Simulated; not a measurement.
## Run report: Mg16C, geometry relaxation (part 1 of 2)

Mg16C (slab, 17 atoms in the cell), computed with DFT LDA, scalar-relativistic, plane waves, PAW, no spin polarisation.

The structure derives from an entry of the Crystallography Open Database. The input holds or restrains some coordinates. Forces given for the steps count only the free coordinates.

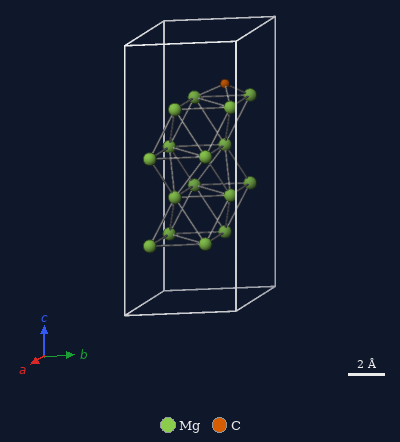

*The structure as given in the input (ball-and-stick view of the cell of the calculation, with the vacuum cut short, seen slightly off an axis). An atom can appear more than once, as a periodic image.*

Key numbers:

- outcome: converged under the restraints of the input
- electrons treated: 164
- free energy: −30662.2861 eV
- work function, top face: 4.75 eV
- work function, bottom face: 3.85 eV
- Fermi energy: 0.286 eV
- gap on the k-point mesh: none (metallic)
- final volume: 790.95 Å³
- work function (upper face): 4.75 eV
- largest force (length of the vector) at the end, held atoms and coordinates included: 0.621 eV/Å
- hardware: 4 threads of Arm Neoverse V1, 24 GiB of memory available, shared host
- wall time: 49 s (CPU time 3.2 min)
- peak memory: 1.7 GiB

The input:
```yaml
crystal:
  lattice:
    - [6.2932257366, 0.0, 0.0]
    - [-3.1466128683, 5.4500933597, 0.0]
    - [0.0, 0.0, 23.0605952337]
  atoms:
    - { symbol: Mg, position: [0.3333333333, 0.1666666667, 0.1734560604] }
    - { symbol: Mg, position: [0.3333333333, 0.6666666667, 0.1734560604] }
    - { symbol: Mg, position: [0.8333333333, 0.1666666667, 0.1734560604] }
    - { symbol: Mg, position: [0.8333333333, 0.6666666667, 0.1734560604] }
    - { symbol: Mg, position: [0.1666666667, 0.3333333333, 0.2827092823] }
    - { symbol: Mg, position: [0.1666666667, 0.8333333333, 0.2827092823] }
    - { symbol: Mg, position: [0.6666666667, 0.3333333333, 0.2827092823] }
    - { symbol: Mg, position: [0.6666666667, 0.8333333333, 0.2827092823] }
    - { symbol: Mg, position: [0.3333333333, 0.1666666667, 0.3902185413] }
    - { symbol: Mg, position: [0.3333333333, 0.6666666667, 0.3902185413] }
    - { symbol: Mg, position: [0.8333333333, 0.1666666667, 0.3902185413] }
    - { symbol: Mg, position: [0.8333333333, 0.6666666667, 0.3902185413] }
    - { symbol: Mg, position: [0.1666666667, 0.3333333333, 0.5013138263] }
    - { symbol: Mg, position: [0.1666666667, 0.8333333333, 0.5013138263] }
    - { symbol: Mg, position: [0.6666666667, 0.3333333333, 0.5013138263] }
    - { symbol: Mg, position: [0.6666666667, 0.8333333333, 0.5013138263] }
    - { symbol: C, position: [0.3333333333, 0.6666666667, 0.5412050047] }
basis:
  ecutwfc: 420
kpoints:
  mp_grid: { grid: [6, 6, 1] }
hamiltonian:
  xc: lda
scf:
  occupations: { method: gaussian, width: 0.1 }
output:
  forces: true
  eigenvalues: true
relax:
  adjacent_minimum: "off"
  f_tol: 0.025
  max_steps: 16
  constraints:
    - { sites: [0, 1, 2, 3, 4, 5, 6, 7, 8, 9, 10, 11, 12, 13, 14, 15] }
    - { sites: [16], fix: xy }
efield:
  axis: 3
  dipole_correction: true
  ramp_width: 0.04
```

Run as:
```bash
dft run input.yaml --threads 4 --pin off --max-ram 12288MiB --backend cpu --events-out ev --progress --plain --runs-dir out
```

Log:
```
Engine: dft, aarch64-unknown-linux-gnu
Pseudopotentials: kind: paw
Pseudopotential: Mg, paw, valence charge 10, recommended cutoff 420 eV (normal), Mg.paw
Pseudopotential: C, paw, valence charge 4, recommended cutoff 420 eV (normal), C.paw
Functional definition: SPW92
  exchange = slater_x
  correlation = pw_c
Crystal: 17 atoms, lattice volume = 790.948 Å³
Basis set: ecut = 420 eV, 15461 PW (Γ)
Bands: 99, of which v1, the nominal top of the filled ones, is band 82 counted from 1 (81 counted from 0)
Symmetry: 6 space group operations
Space group: P3m1 (ITA 156), of the structure as read, at distance tolerance 9.2e-5 Å
k-points: 7 of 36 (time reversal used)
Non-local potential: Mg, projectors of the file, l = 0: 3, l = 1: 2, l = 2: 1
Non-local potential: C, projectors of the file, l = 0: 2, l = 1: 2, l = 2: 1
PAW form: soft (Blöchl's): semilocal exchange-correlation on the pseudo side does not see the compensation charge
PAW frozen core: Mg, regenerated for the run's functional, and the local potential with it (the file was generated under x = pbe(κ = 0.804, μ = 0.2195149727645171), c = pbe(β = 0.06672455060314922))
PAW frozen core: C, regenerated for the run's functional, and the local potential with it (the file was generated under x = pbe(κ = 0.804, μ = 0.2195149727645171), c = pbe(β = 0.06672455060314922))
PAW one-centre angular grid: Mg, 110 points (default); XC on 64 Gauss nodes
PAW one-centre angular grid: C, 110 points (default); XC on 64 Gauss nodes
Initial density: superposition of atomic densities (neutral atoms: chi_scale 0, normalization atom), corrected by the library's trained network
Initial wavefunctions: pseudopotential atomic-orbital guess
Functional: x = slater, c = lda
SCF iter   1: F=—  HF=-30662.408477 eV  |F-HF|=—  |Δ(HF+E_count)|=         —  Δρ=5.98e-3  dr2=2.38e0  ethr=1.77e-3  p=-0.258 e·Å  D=-5.91e-2 V/Å  ΔV_dip=1.36 eV  dr2_dipole=1.27e0  V_vac-E_F(+/−)=5.31/3.94 eV  ⟨swp⟩=14.6  Hψ=3777  notcnv=0  defer=7
efield: sawtooth ramp at fractional position 0.8373 (placed from the atoms, in the widest stretch of the axis that holds none; the zero of the levels goes with the place), width 0.0400; the density the first Hamiltonian is built on has a dipole p = -0.258 e·Å; the dipole correction subtracts the counter field D = -5.91e-2 V/Å, which shifts the + side's vacuum level by +1.36 eV against the − side's; the planar-averaged density in the ramp window peaks in size at 3.8e-5 e/Å³
preconditioner: auto → LDOS  [metal: Δε(μ)=0.052 eV  Ē_g=4.896 eV  σ=0.100 eV  W_gap=0.28  n_scr=122 (ndim 8)  ℏωp=7.9 eV  f_vac=0.491  D(μ)=8.29/eV (n_scr^D=40)  β→1.0]
SCF iter   2: F=—  HF=-30662.291143 eV  |F-HF|=—  |Δ(HF+E_count)|=   1.17e-1  Δρ=2.60e-3  dr2=7.00e-2  ethr=1.45e-3  p=-0.193 e·Å  D=-4.42e-2 V/Å  ΔV_dip=1.02 eV  dr2_dipole=3.31e-3  V_vac-E_F(+/−)=4.95/3.93 eV  ⟨swp⟩=2.0  Hψ=847  notcnv=0  defer=62
SCF iter   3: F=—  HF=-30662.268257 eV  |F-HF|=—  |Δ(HF+E_count)|=   2.29e-2  Δρ=9.97e-4  dr2=6.78e-3  ethr=4.27e-5  p=-0.192 e·Å  D=-4.40e-2 V/Å  ΔV_dip=1.01 eV  dr2_dipole=1.13e-3  V_vac-E_F(+/−)=4.90/3.89 eV  ⟨swp⟩=2.0  Hψ=1262  notcnv=0  defer=62
SCF iter   4: F=—  HF=-30662.264720 eV  |F-HF|=—  |Δ(HF+E_count)|=   3.54e-3  Δρ=2.17e-4  dr2=9.52e-4  ethr=4.13e-6  p=-0.190 e·Å  D=-4.36e-2 V/Å  ΔV_dip=1.00 eV  dr2_dipole=2.02e-6  V_vac-E_F(+/−)=4.89/3.88 eV  ⟨swp⟩=2.0  Hψ=1218  notcnv=0  defer=62
SCF iter   5: F=—  HF=-30662.264712 eV  |F-HF|=—  |Δ(HF+E_count)|=   7.39e-6  Δρ=7.35e-5  dr2=5.60e-5  ethr=5.81e-7  p=-0.191 e·Å  D=-4.37e-2 V/Å  ΔV_dip=1.01 eV  dr2_dipole=7.56e-8  V_vac-E_F(+/−)=4.88/3.87 eV  ⟨swp⟩=2.0  Hψ=761  notcnv=0  defer=62
SCF iter   6: F=-30662.264702 eV  HF=-30662.264702 eV  |F-HF|=3.37e-7  |Δ(HF+E_count)|=   1.04e-5  Δρ=1.07e-5  dr2=1.74e-6  ethr=9.53e-9  p=-0.191 e·Å  D=-4.37e-2 V/Å  ΔV_dip=1.01 eV  dr2_dipole=1.79e-7  V_vac-E_F(+/−)=4.88/3.87 eV  ⟨swp⟩=17.3  Hψ=3120  notcnv=0
SCF 1 converged in 6 iterations: F = -30662.264702 eV  dr2 = 1.74e-6
  greatest PAW one-centre occupation: 1.000 electrons in one spin orbital (limit 2), on the Mg atom at site 12 (counted from 0), in its partial waves of l = 1
relax step   1: F+E_penalty+E_count = -30662.26470168 eV  Δ(F+E_penalty+E_count) = +0.000e0 eV  max|allowed force component| = 4.473e-1 eV/Å  Δτ_max = 0.0000 Å  (6 SCF iters, dr2 threshold 1.56e-5 eV, accepted)
Initial density: handed on by an earlier stage of this run
Initial wavefunctions: those handed on with the density
iter 1 solved again at ethr=1.19e-5 eV; its pass at ethr=3.10e-3 eV (dr2=1.94e-2 eV) is discarded
SCF iter   1: F=—  HF=-30662.279626 eV  |F-HF|=—  |Δ(HF+E_count)|=         —  Δρ=1.07e-3  dr2=2.08e-2  ethr=1.19e-5  p=-0.191 e·Å  D=-4.37e-2 V/Å  ΔV_dip=1.01 eV  dr2_dipole=2.77e-3  V_vac-E_F(+/−)=4.88/3.87 eV  ⟨swp⟩=1.9  Hψ=1705  notcnv=0  defer=45
efield: sawtooth ramp at fractional position 0.8373 (handed on by an earlier solve), width 0.0400; the density the first Hamiltonian is built on has a dipole p = -0.191 e·Å; the dipole correction subtracts the counter field D = -4.37e-2 V/Å, which shifts the + side's vacuum level by +1.01 eV against the − side's; the planar-averaged density in the ramp window peaks in size at 1.5e-6 e/Å³
preconditioner: auto → LDOS  [metal: Δε(μ)=0.063 eV  Ē_g=4.915 eV  σ=0.100 eV  W_gap=0.34  n_scr=122 (ndim 8)  ℏωp=7.9 eV  f_vac=0.492  D(μ)=8.44/eV (n_scr^D=40)  β→1.0]
SCF iter   2: F=—  HF=-30662.277711 eV  |F-HF|=—  |Δ(HF+E_count)|=   1.91e-3  Δρ=7.45e-4  dr2=5.49e-3  ethr=1.19e-5  p=-0.184 e·Å  D=-4.21e-2 V/Å  ΔV_dip=0.97 eV  dr2_dipole=6.65e-5  V_vac-E_F(+/−)=4.83/3.86 eV  ⟨swp⟩=2.0  Hψ=759  notcnv=0  defer=45
SCF iter   3: F=—  HF=-30662.276559 eV  |F-HF|=—  |Δ(HF+E_count)|=   1.15e-3  Δρ=1.09e-4  dr2=2.62e-4  ethr=3.35e-6  p=-0.186 e·Å  D=-4.25e-2 V/Å  ΔV_dip=0.98 eV  dr2_dipole=2.29e-5  V_vac-E_F(+/−)=4.85/3.87 eV  ⟨swp⟩=2.0  Hψ=758  notcnv=0  defer=45
SCF iter   4: F=-30662.276528 eV  HF=-30662.276537 eV  |F-HF|=9.08e-6  |Δ(HF+E_count)|=   2.25e-5  Δρ=2.02e-5  dr2=1.06e-5  ethr=7.63e-9  p=-0.185 e·Å  D=-4.23e-2 V/Å  ΔV_dip=0.98 eV  dr2_dipole=1.56e-6  V_vac-E_F(+/−)=4.84/3.86 eV  ⟨swp⟩=11.7  Hψ=2898  notcnv=0
SCF 2 converged in 4 iterations: F = -30662.276528 eV  dr2 = 1.06e-5
  greatest PAW one-centre occupation: 1.000 electrons in one spin orbital (limit 2), on the Mg atom at site 13 (counted from 0), in its partial waves of l = 1
relax step   2: F+E_penalty+E_count = -30662.27652780 eV  Δ(F+E_penalty+E_count) = -1.183e-2 eV  max|allowed force component| = 3.012e-1 eV/Å  Δτ_max = 0.0317 Å  (4 SCF iters, dr2 threshold 1.25e-5 eV, accepted)
SCF iter   1: F=—  HF=-30662.299260 eV  |F-HF|=—  |Δ(HF+E_count)|=         —  Δρ=2.17e-3  dr2=7.22e-2  ethr=5.24e-4  p=-0.185 e·Å  D=-4.23e-2 V/Å  ΔV_dip=0.98 eV  dr2_dipole=5.34e-3  V_vac-E_F(+/−)=4.85/3.87 eV  ⟨swp⟩=2.6  Hψ=1060  notcnv=0  defer=57
efield: sawtooth ramp at fractional position 0.8373 (handed on by an earlier solve), width 0.0400; the density the first Hamiltonian is built on has a dipole p = -0.185 e·Å; the dipole correction subtracts the counter field D = -4.23e-2 V/Å, which shifts the + side's vacuum level by +0.98 eV against the − side's; the planar-averaged density in the ramp window peaks in size at 1.5e-6 e/Å³
preconditioner: auto → LDOS  [metal: Δε(μ)=0.022 eV  Ē_g=4.933 eV  σ=0.100 eV  W_gap=0.13  n_scr=122 (ndim 8)  ℏωp=7.9 eV  f_vac=0.493  D(μ)=8.25/eV (n_scr^D=40)  β→1.0]
SCF iter   2: F=—  HF=-30662.291499 eV  |F-HF|=—  |Δ(HF+E_count)|=   7.76e-3  Δρ=1.58e-3  dr2=2.42e-2  ethr=4.40e-5  p=-0.167 e·Å  D=-3.83e-2 V/Å  ΔV_dip=0.88 eV  dr2_dipole=1.38e-5  V_vac-E_F(+/−)=4.73/3.85 eV  ⟨swp⟩=2.1  Hψ=954  notcnv=0  defer=55
SCF iter   3: F=—  HF=-30662.286335 eV  |F-HF|=—  |Δ(HF+E_count)|=   5.16e-3  Δρ=2.39e-4  dr2=1.75e-3  ethr=1.47e-5  p=-0.172 e·Å  D=-3.94e-2 V/Å  ΔV_dip=0.91 eV  dr2_dipole=3.85e-4  V_vac-E_F(+/−)=4.76/3.86 eV  ⟨swp⟩=2.0  Hψ=764  notcnv=0  defer=55
SCF iter   4: F=—  HF=-30662.286151 eV  |F-HF|=—  |Δ(HF+E_count)|=   1.84e-4  Δρ=3.21e-5  dr2=1.68e-5  ethr=1.07e-6  p=-0.171 e·Å  D=-3.91e-2 V/Å  ΔV_dip=0.90 eV  dr2_dipole=1.88e-7  V_vac-E_F(+/−)=4.75/3.85 eV  ⟨swp⟩=2.0  Hψ=762  notcnv=0  defer=55
SCF iter   5: F=-30662.286148 eV  HF=-30662.286149 eV  |F-HF|=1.41e-6  |Δ(HF+E_count)|=   1.96e-6  Δρ=9.40e-6  dr2=1.92e-6  ethr=3.46e-9  p=-0.171 e·Å  D=-3.91e-2 V/Å  ΔV_dip=0.90 eV  dr2_dipole=4.52e-7  V_vac-E_F(+/−)=4.75/3.85 eV  ⟨swp⟩=14.3  Hψ=2992  notcnv=0
SCF 3 converged in 5 iterations: F = -30662.286148 eV  dr2 = 1.92e-6
relax step   3: F+E_penalty+E_count = -30662.28614795 eV  Δ(F+E_penalty+E_count) = -9.620e-3 eV  max|allowed force component| = 3.094e-3 eV/Å  Δτ_max = 0.0645 Å  (5 SCF iters, dr2 threshold 5.67e-6 eV, accepted)
iter 1 solved again at ethr=1.17e-9 eV; its pass at ethr=3.10e-3 eV (dr2=1.92e-6 eV) is discarded
SCF iter   1: F=—  HF=-30662.286149 eV  |F-HF|=—  |Δ(HF+E_count)|=         —  Δρ=9.41e-6  dr2=1.91e-6  ethr=1.17e-9  p=-0.171 e·Å  D=-3.91e-2 V/Å  ΔV_dip=0.90 eV  dr2_dipole=4.50e-7  V_vac-E_F(+/−)=4.75/3.85 eV  ⟨swp⟩=1.0  Hψ=1652  notcnv=0
efield: sawtooth ramp at fractional position 0.8373 (handed on by an earlier solve), width 0.0400; the density the first Hamiltonian is built on has a dipole p = -0.171 e·Å; the dipole correction subtracts the counter field D = -3.91e-2 V/Å, which shifts the + side's vacuum level by +0.90 eV against the − side's; the planar-averaged density in the ramp window peaks in size at 1.5e-6 e/Å³
preconditioner: auto → LDOS  [metal: Δε(μ)=0.036 eV  Ē_g=4.918 eV  σ=0.100 eV  W_gap=0.20  n_scr=122 (ndim 8)  ℏωp=7.9 eV  f_vac=0.493  D(μ)=8.58/eV (n_scr^D=40)  β→1.0]
SCF iter   2: F=—  HF=-30662.286150 eV  |F-HF|=—  |Δ(HF+E_count)|=   1.70e-7  Δρ=4.29e-6  dr2=1.76e-7  ethr=1.17e-9  p=-0.171 e·Å  D=-3.90e-2 V/Å  ΔV_dip=0.90 eV  dr2_dipole=6.87e-9  V_vac-E_F(+/−)=4.75/3.85 eV  ⟨swp⟩=2.0  Hψ=763  notcnv=0
SCF iter   3: F=—  HF=-30662.286150 eV  |F-HF|=—  |Δ(HF+E_count)|=   6.78e-8  Δρ=2.61e-6  dr2=1.01e-7  ethr=6.10e-11  p=-0.171 e·Å  D=-3.90e-2 V/Å  ΔV_dip=0.90 eV  dr2_dipole=4.62e-11  V_vac-E_F(+/−)=4.75/3.85 eV  ⟨swp⟩=6.6  Hψ=2229  notcnv=0
SCF iter   4: F=-30662.286150 eV  HF=-30662.286150 eV  |F-HF|=6.66e-10  |Δ(HF+E_count)|=   1.25e-8  Δρ=3.73e-7  dr2=2.02e-9  ethr=6.10e-11  p=-0.171 e·Å  D=-3.90e-2 V/Å  ΔV_dip=0.90 eV  dr2_dipole=2.75e-10  V_vac-E_F(+/−)=4.75/3.85 eV  ⟨swp⟩=4.7  Hψ=1714  notcnv=0
SCF 4 converged in 4 iterations: F = -30662.286150 eV  dr2 = 2.02e-9
  greatest PAW one-centre occupation: 1.000 electrons in one spin orbital (limit 2), on the Mg atom at site 15 (counted from 0), in its partial waves of l = 1
relax step   4: F+E_penalty+E_count = -30662.28614959 eV  Δ(F+E_penalty+E_count) = -1.639e-6 eV  max|allowed force component| = 2.058e-3 eV/Å  Δτ_max = 0.0000 Å  (4 SCF iters, accepted)
```

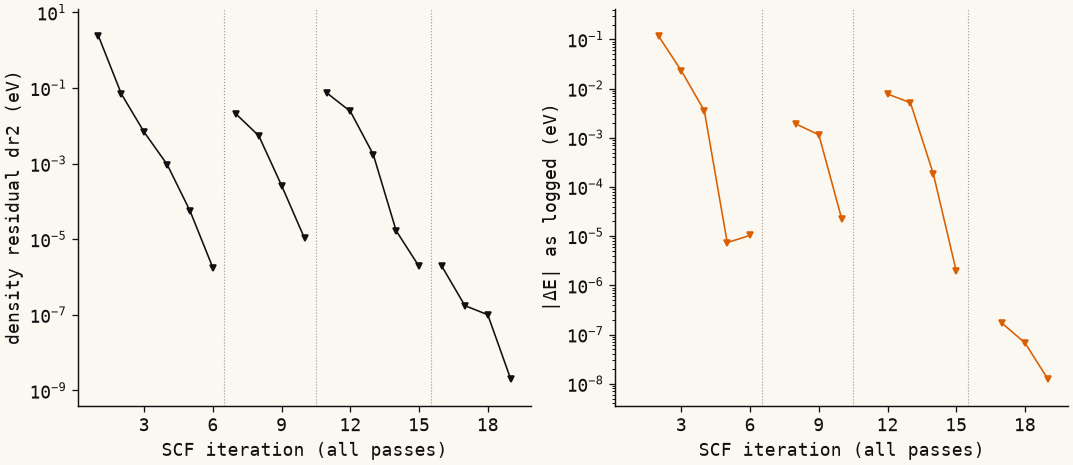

*Convergence of the self-consistent field: density residual dr2 and size of the energy change against the SCF iteration. The dotted lines part the SCF passes of the relaxation: geometry steps, rejected trials and re-solves on a re-selected basis.*

The passes take 6, 4, 5 and 4 iterations.

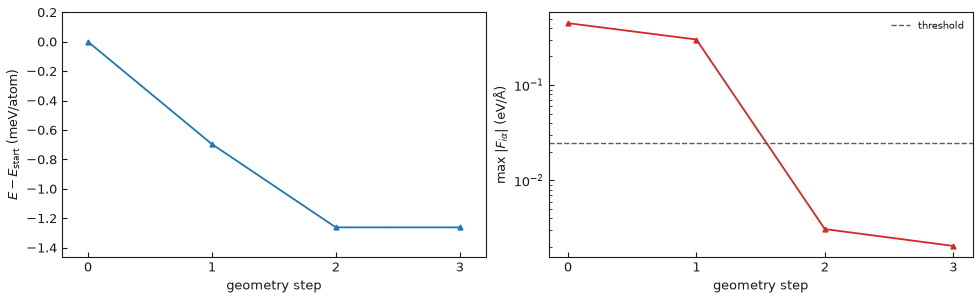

*Progress of the restrained relaxation, step by step (the first geometry is step 0 here and step 1 in the log).*

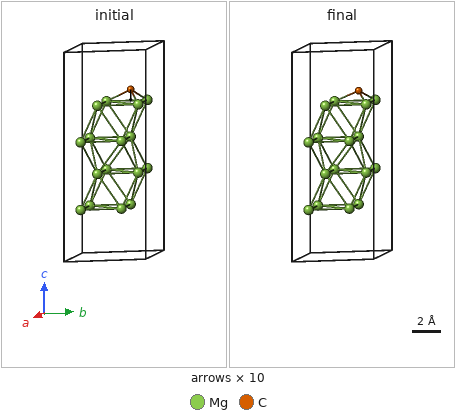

*Before (left) and after (right) the restrained relaxation, at one scale (ball-and-stick view of the cell of the calculation, with the vacuum cut short, seen slightly off an axis). The black arrows give the displacements, magnified 10 times.*

The largest move is that of C17, 0.096 Å. Mg stays in place. The cell stays as it was. Among the contacts that change: Mg13–C17 2.036 → 1.995 Å. Among the angles that change: Mg13–C17–Mg14 101.2° → 104.1°. Over 3 geometry steps the energy falls by 1.3 meV per atom. Largest force component: 0.45 eV/Å at the start, 0.0021 eV/Å at the end. (Atoms are counted from 1 in the order of the input.)

```
SCF converged after 4 iterations
Free energy (F): -30662.286150 eV
Harris-Foulkes:  -30662.286150 eV  (|F-HF|=6.66e-10)
Internal energy: -30662.243240 eV  (E = F + TS)
E sigma→0 (E₀):  -30662.264695 eV
Entropy (-TS):   -0.042910 eV (-2.524 meV/atom)
Fermi energy:    0.285828 eV
Dipole field:    D = -0.039040 V/Å  (p = -0.170646 e·Å, saw-weighted, corrected)
Work function:   Φ+ = 4.7518 eV   Φ− = 3.8515 eV
Levels:          The Fermi level and band energies are counted from a zero that moves with the ramp; work functions are not
--- Per-component energies (eV) ---
  E_band       = -6544.492324
  E_kinetic    = 1289.013964
  E_local      = -113011.579598  (includes V_loc(G=0)·N_el)
  E_nonlocal   = 1575.939593
  E_hartree    = 52356.480759
  E_xc         = -496.541871
  E_vxc        = -642.774022  (∫ρ·V_xc dr)
  E_paw        = -4431.325006  (= ΣΔE_a)
  E_vpaw       = -465.773599  (= ΣTr[D̂ρ^β])
  E_aug_tail   = 0.000017  (compensation charges beyond the density's cutoff)
  E_efield     = 0.003331  (sawtooth field / dipole correction)
  E_vefield    = -2.285621  (∫n·V_field dr)
  E_ewald      = 32053.295069
  E_core_change = 2.470502  (= ΣΔE_core)
  E_smearing   = -0.042910  (= −TS)
  E_closure    = 0.000000  (closes the sum)
  Σ components = -30662.286150   (vs F -30662.286150, Δ=0.00e0)
```
